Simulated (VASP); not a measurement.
# Electronic density of states of TiAl₃

TiAl₃ (space group I4/mmm, No. 139); a = 3.806 Å and c = 8.518 Å. Calculated in VASP with the PBE-D4 functional (12 × 12 × 12 k-points). The cell was relaxed with PBE-D4. Zero is the Fermi level.

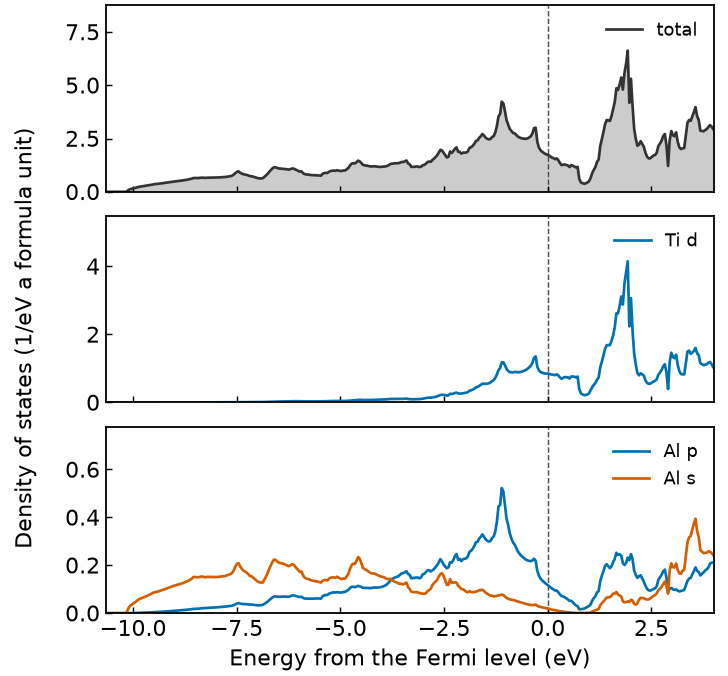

At the Fermi level there are 1.7 states per eV and formula unit. By $\gamma = \pi^2 k_B^2 N(E_F)/3$ this means an electronic heat capacity of 4.1 mJ/(mol K²) times the temperature, before electron–phonon coupling raises it. The filled states reach without a break from zero down to about −10.1 eV and hold 13 electrons a formula unit. The run's other 8 electrons a formula unit lie deeper. The curves by orbital count only what lies inside spheres round the atoms. The structure is taken as given: this run doesn't tell whether it is the form that the compound takes at room conditions.

Run time: 5.9 min on 2 MPI ranks of AMD EPYC 7R43 (Zen 3), shared host (VASP, SCF and DOS, PBE+D4, TiAl3, 4 atoms, k-mesh 12×12×12, cutoff 400 eV).
